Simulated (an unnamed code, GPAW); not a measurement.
## Energy-loss spectra of HfS2 (model structure) at finite momentum

What would EELS show for HfS2 (model structure) at finite q? The cell was made here by substitution or stacking, whether or not such a phase is known. The cell is first relaxed with the unnamed code.

Main program and level: GPAW 26.7.0; DFT, RPBE, plane-wave PAW (GPAW data sets), scalar-relativistic, RPA, finite momentum transfer.

### Step 1. The starting structure

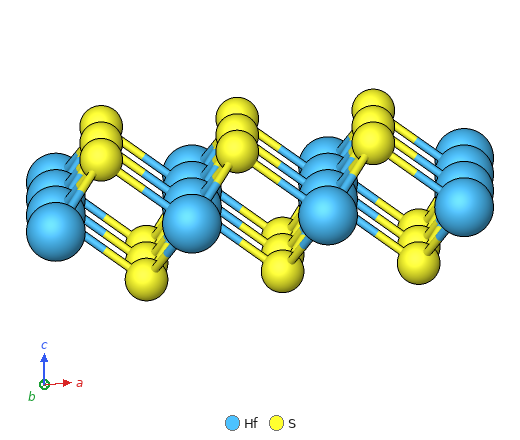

Start, viewed nearly edge on; hafnium blue, sulfur yellow. 3×3×1 cells are drawn. Some periodic images of atoms are drawn too.

The cell holds 3 atoms: 1 Hf and 2 S. Cell: a = 3.549 Å, b = 3.549 Å, c = 29.615 Å, α = 90.0°, β = 90.0°, γ = 60.0°. All Ti replaced by Hf in a single layer of TiS2. Vacuum lies along c. The height across the vacuum is the one that the program set for its solve, not the one typed.

### Step 2. Relaxation

The structure was built or cut out here, so it is relaxed before any spectrum is computed.

This step: DFT, RPBE, plane-wave PAW, default files, scalar-relativistic, relaxation (unnamed code).

input.yaml

```yaml
crystal:
  lattice:
    - [3.5494547569, 1.8e-09, 0.0]
    - [1.77486281, 3.0738397936, 0.0]
    - [0.0, 0.0, 18.80506101]
  atoms:
    - { symbol: Hf, position: [0.0, 0.0, 0.50008804] }
    - { symbol: S, position: [0.33278501, 0.33278501, 0.57730387] }
    - { symbol: S, position: [0.66604039, 0.66604039, 0.42269613] }
  periodic: [true, true, false]
kpoints:
  mp_grid: { grid: [7, 7, 1] }
scf:
  occupations: { method: fermi_dirac, width: 0.05 }
hamiltonian:
  xc: rpbe
output:
  forces: true
  stress: true
relax:
  f_tol: 0.02
  max_steps: 50
  cell: {}
```

Launch:

```bash
$ dft run input.yaml --threads 1 --pin off --max-ram 4096MiB --backend cpu --events-out ev --progress --plain --runs-dir out
```

Numbers of over 12 decimals in the logs are rounded to 6 here.

Log:

```text
[...]
F+E_penalty+E_count = -17549.65404850 eV   max|allowed force component| = 1.132e-2 eV/Å   (the final SCF, on the basis selected at the relaxed cell)
  cell:  # Å, volume = 349.1957 Å³
    - [3.689901, -8.028038108836036e-5, 0]
    - [1.845022, 3.195507, 0]
    - [0, 0, 29.614816]
  atoms:
    - { symbol: Hf, position: [-0.000299733, -0.000299733, 0.317513] }
    - { symbol: S, position: [0.332895, 0.332895, 0.366322] }
    - { symbol: S, position: [0.666230, 0.666230, 0.268703] }
[key lines of the parts left out:]
SCF converged after 9 iterations
Free energy (F): -17549.654048 eV
Fermi energy:    -5.702646 eV
P = ½ c Tr σ = 0.0148 N/m
```

It took 57 s on 1 thread of Arm Neoverse V1, shared host; peak memory 0.48 GiB.

With the open boundary the program solves in a cell lengthened to 29.6 Å along the normal; volumes below are of that cell.

The steps of the relaxation:

```
step  energy less that of the first step (eV)  largest force component (eV/Å)  volume (Å³)
   1                                   0.0000                          0.7200       323.11
   2                                  -0.1329                          0.3089       347.28
   3                                  -0.1366                          0.1599       353.45
   4                                  -0.1416                          0.0117       349.20
  5*                                  -0.1426                          0.0113       349.20
```

Relaxation steps marked * repeat the geometry before them on a plane-wave basis chosen anew for their cell, so energy and pressure can jump there.

The run keeps the 2 symmetry operations that it works with, so distortions that break them were not tested.

```
cell as run  before  after  change
      a (Å)   3.549  3.690  +4.0 %
      b (Å)   3.549  3.690  +4.0 %
```

Final coordinates:

```
Hf S
1.0
     3.68990   -0.00008    0.00000
     1.84502    3.19551    0.00000
     0.00000    0.00000   29.61482
Hf S
1 2
Direct
  0.99970 0.99970 0.31751
  0.33290 0.33290 0.36632
  0.66623 0.66623 0.26870
```

The relaxation ends with a largest force component of 0.011 eV/Å.

### Step 3. Ground state

The self-consistent density comes first; it also tells whether there is a gap, which decides the occupations and the need for a Drude term.

This step: DFT, RPBE, plane-wave PAW (GPAW data sets), scalar-relativistic, ground state (GPAW 26.7.0).

The cell differs from the one that the last finished run ended in (c 29.615 → 18.805 Å).

gs.py

```python
from ase import Atoms
from ase.dft.bandgap import bandgap
from gpaw import GPAW, PW, FermiDirac

atoms = Atoms(['Hf', 'S', 'S'],
              cell=[[3.689900151085, -0.000081285413, 0.000000000000],
                    [1.845020470776, 3.195506625561, 0.000000000000],
                    [0.000000000000, 0.000000000000, 18.805061010000]],
              scaled_positions=[[0.999700267300, 0.999700267300, 0.500000000000],
                                [0.333033600633, 0.333033600633, 0.576866898300],
                                [0.666366933967, 0.666366933967, 0.423133101700]],
              pbc=[True, True, False])
atoms.calc = GPAW(mode=PW(400), xc='RPBE', kpts={'size': (7, 7, 1), 'gamma': True},
                  occupations=FermiDirac(0.05), maxiter=150, txt='gs.txt')
print('energy (eV)', atoms.get_potential_energy())
print('Fermi level (eV)', atoms.calc.get_fermi_level())
print('valence electrons', atoms.calc.get_number_of_electrons())
print('gap (eV)', bandgap(atoms.calc, output=None)[0])
print('direct gap (eV)', bandgap(atoms.calc, direct=True, output=None)[0])
atoms.calc.write('gs.gpw')
```

Launch:

```bash
$ OMP_NUM_THREADS=1 python gs.py
```

Log:

```text
__  _  _
 | _ |_)|_||  |
 |__||  | ||/\| - 26.7.0

Versions:
  Python: 3.12.14
  ASE:    3.29.0
  Numpy:  2.5.5
  Scipy:  1.18.1
  Libxc:  7.0.0

Input parameters:
  mode=PW(ecut=400.0),
  kpts=MonkhorstPack(size=(7, 7, 1), gamma=True),
  maxiter=150,
  occupations=Occupations(name='fermi-dirac', width=0.05, fixmagmom=False),
  xc=XC(name='RPBE')

Diagonalizing LCAO Hamiltonian
Converting LCAO to pw mode

[...]
|         17 |         2.780 |     0.000 |
|         18 |         3.158 |     0.000 |

Gap: 1.491 eV
Transition (v -> c):
  (s=0, k=0, n=11, [0.00, 0.00, 0.00]) -> (s=0, k=15, n=12, [0.43, 0.43, 0.00])
Direct/indirect transitions are different
Direct gap: 2.151 eV
Transition at: (s=0, k=0, n=11, [0.00, 0.00, 0.00])
vacuum-level: 3.529  # V

--- standard output ---
energy (eV) -19.492836
Fermi level (eV) -2.185885
valence electrons 24.0
gap (eV) 1.490603
direct gap (eV) 2.151023
[key lines of the parts left out:]
Converged in 14 steps
Free energy:     -19.492836
dipole moment: (20.062989, 11.582783, -0.000075)  # |e|*Ang
```

Read-outs, printed or worked out from the files:

* energy: -19.49 eV
* Fermi energy: -2.186 eV
* gap on the k-mesh: 1.491 eV
* direct gap on the mesh: 2.151 eV
* electrons: 24

There is a gap, 1.49 eV on this mesh (points off the mesh can give less).

### Step 4. Bands for the response

The response needs many more empty bands than the density does.

This step: DFT, RPBE, plane-wave PAW (GPAW data sets), scalar-relativistic, bands at fixed density (GPAW 26.7.0).

nscf.py

```python
from ase.dft.bandgap import bandgap
from gpaw import GPAW, FermiDirac

calc = GPAW('gs.gpw').fixed_density(kpts={'size': (20, 20, 1), 'gamma': True}, nbands=55, convergence={'bands': 49},
                                    occupations=FermiDirac(0.001), txt='nscf.txt')
print('gap (eV)', bandgap(calc, output=None)[0])
print('direct gap (eV)', bandgap(calc, direct=True, output=None)[0])
print('top band over the Fermi level (eV)', min(calc.get_eigenvalues(kpt=k)[48] for k in range(len(calc.get_ibz_k_points()))) - calc.get_fermi_level())
calc.write('full.gpw', mode='all')
```

Launch:

```bash
$ OMP_NUM_THREADS=1 python nscf.py
```

Log:

```text
Diagonalizing LCAO Hamiltonian
Converting LCAO to pw mode
convergence criteria:
- Maximum integral of absolute [eigenst]ate change: 4e-08 eV^2 / valence electron
maximum number of iterations: 150

SCF iterations
|iter     |      energy | eigst |  dens |
|iter:   1||             | +3.41 |       |
|iter:   2||             | +2.09 |       |
|iter:   3||             | +1.18 |       |
[...]
|iter:  14||             | -6.88 |       |
|iter:  15||             | -7.33 |       |
|iter:  16||             | -7.75c|       |
SCF steps: 16
  __  _  _
 | _ |_)|_||  |
 |__||  | ||/\| - 26.7.0

Versions:
  Python: 3.12.14
  ASE:    3.29.0
  Numpy:  2.5.5
  Scipy:  1.18.1
  Libxc:  7.0.0

Input parameters:
  mode=PW(ecut=400.0),
  convergence={'bands': 49},
  gpts=array([18, 18, 90]),
  kpts=MonkhorstPack(size=(20, 20, 1), gamma=True),
  maxiter=150,
  nbands=55,
  occupations=Occupations(name='fermi-dirac', width=0.001, fixmagmom=False),
  parallel={},
  xc=XC(name='RPBE')

--- standard output ---
gap (eV) 1.460431
direct gap (eV) 2.151023
top band over the Fermi level (eV) 17.490003
```

Read-outs, printed or worked out from the files:

| Item | Value |
| --- | --- |
| gap on the k-mesh | 1.460 eV |

### Step 5. Loss at finite momentum

The inverse dielectric function at finite momentum is what electrons and inelastic X-rays measure.

This step: DFT, RPBE, plane-wave PAW (GPAW data sets), scalar-relativistic, RPA, finite momentum transfer (GPAW 26.7.0).

eels.py

```python
import numpy as np
from gpaw.response.df import DielectricFunction

df = DielectricFunction('full.gpw', frequencies={'type': 'nonlinear', 'domega0': 0.03, 'omega2': 8},
                        ecut=30,
                        eta=0.2,
                        nbands=49,
                        truncation='2D',
                        txt='df.txt')
for i, q_c in enumerate([[0.0000000000, 0.0500000000, 0.0000000000], [0.0000000000, 0.1000000000, 0.0000000000], [0.0000000000, 0.2000000000, 0.0000000000], [0.0000000000, 0.3500000000, 0.0000000000], [0.0000000000, 0.5000000000, 0.0000000000]]):
    df.get_eels_spectrum(xc='RPA', q_c=np.array(q_c), filename=f'eels_{i}.csv')
```

Launch:

```bash
$ OMP_NUM_THREADS=1 python eels.py
```

Log:

```text
Using integrator: PointIntegrator
NonLinearFrequencyDescriptor(from 0.000 to 83.625 eV, 524 points)
Nonperiodic BCs:  [False False  True]
Using integrator: PointIntegrator
NonLinearFrequencyDescriptor(from 0.000 to 83.625 eV, 524 points)
Nonperiodic BCs:  [False False  True]

Calculating chi0 body with:
    Ground state adapter containing:
    Number of spins: 1
    Number of kpoints: 400
    Number of irreducible kpoints: 111
    Number of completely occupied states: 12
    Number of partially occupied states: 12

    Linear response parametrization:
    q_c: [0.0, 0.05, 0.0]
    Number of frequency points: 524
    Planewave cutoff: 30.0
    Number of bands: 49
    Number of planewaves: 89
    Broadening (eta): 0.2

Integrating chi0 body.

Symmetries of q_c:
    Direct symmetries (Uq -> q): 1
    Indirect symmetries (TUq -> q): 0
In total 1 allowed symmetries.

  ( 1  0  0)
  ( 0  1  0)
  ( 0  0  1)

400 groups of equivalent kpoints. 0.0% reduction.

Integral kind: spectral function
```

Numbers from this step:

| Property | Result |
| --- | --- |
| centre of weight of the strongest loss peak in the window | 9.547 eV |

The loss function −Im 1/ε(q,E) has structure finer than the step of the table below, so its rows give means over 2 eV, whole bins alone (the curve runs from 0 to 17.4 eV). Peaks (eV: height): q = 0.10 Å⁻¹ 3.3: 0.607, 10.3: 1.41; q = 0.20 Å⁻¹ 3.6: 0.259, 10.8: 0.96; q = 0.39 Å⁻¹ 10.7: 0.470, 14.6: 0.511; q = 0.69 Å⁻¹ 15.2: 0.348; q = 0.98 Å⁻¹ 14.6: 0.222.

The momentum lies along (0.00, 1.00, 0.00); shown as far as the bands summed reach, 17 eV; for a sheet the height is as the program scales it. Loss function −Im 1/ε(q,E) against energy loss; means over each step:

```
energy loss (eV)  q = 0.10 Å⁻¹  q = 0.20 Å⁻¹  q = 0.39 Å⁻¹  q = 0.69 Å⁻¹  q = 0.98 Å⁻¹
               2        0.0963        0.0329        0.0126       0.00864       0.00604
               4         0.375         0.178        0.0770        0.0356        0.0267
               6         0.480         0.215         0.107        0.0689        0.0514
               8         0.961         0.440         0.194         0.109        0.0815
              10          1.23         0.765         0.370         0.182         0.115
              12         0.719         0.708         0.416         0.214         0.135
              14         0.620         0.636         0.481         0.294         0.199
              16         0.503         0.581         0.484         0.313         0.201
```

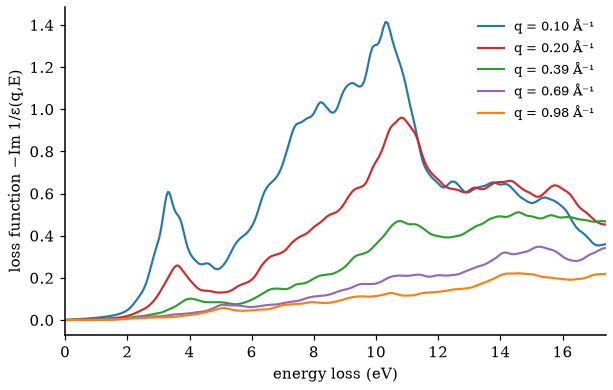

Loss function −Im 1/ε(q,E) against energy loss.

### Step 6. Outcome

- centre of weight of the strongest loss peak in the window (loss at finite momentum, q = 0.10 per Å): 9.55 eV

What this shows: At q = 0.10 Å⁻¹ the loss function has distinct maxima near 3.3 eV and 10.3 eV. Heights and fine structure depend on the k-mesh and the broadening typed. Spin-orbit coupling is left out although heavy atoms are present. The window ends at 17 eV, and stronger loss can lie above it. Excitons are missing, and the RPBE gap shifts the onset of loss.

[Machine, clock and banner lines and Python warnings are left out of the logs.]

[Logs are printed without paths, hosts, clocks, repeated set-up lines and the standing remarks that a program may print on its own settings, such as how far it seeks lower states.]

[Hosts, paths, dates, database ids (printed as entryN), source tags and the programs' standing remarks are cut or masked in the printed files.]
